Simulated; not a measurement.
# How the atoms of CaB₆ vibrate

CaB₆, cubic, space group Pm3̄m (No. 221). The arrows show how the atoms move in two of the vibrations at the zone centre; half a period later all arrows turn round. Modes computed with PBEsol by linear response (a plane-wave cutoff of 420 eV and 8 × 8 × 8 k-points), at the computed lattice constants.

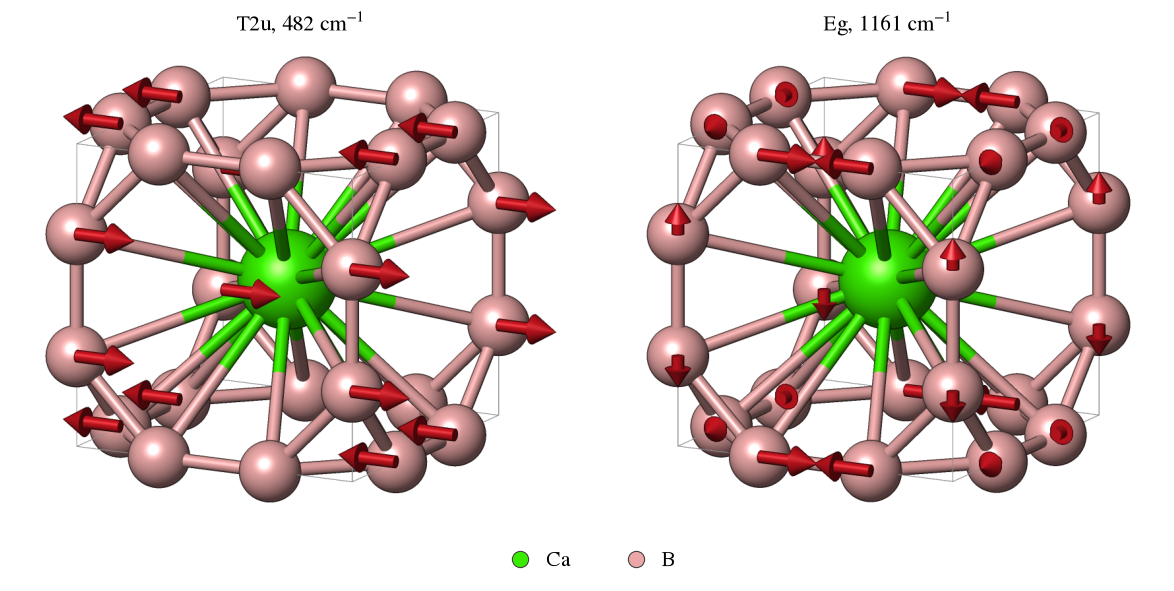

The T2u mode at 482 cm⁻¹ is threefold, so the motion can also point elsewhere; in it only B atoms move. The Eg mode at 1161 cm⁻¹ is twofold, so the motion can also point elsewhere; in it the Ca atom stays at rest and the B atoms move.

Measured cost: 35 s on 4 threads of Intel Xeon at 2.50GHz (Skylake/Cascade Lake), shared host (DFPT phonons, PBEsol, CaB6, 7 atoms, k-mesh 8×8×8, cutoff 420 eV).
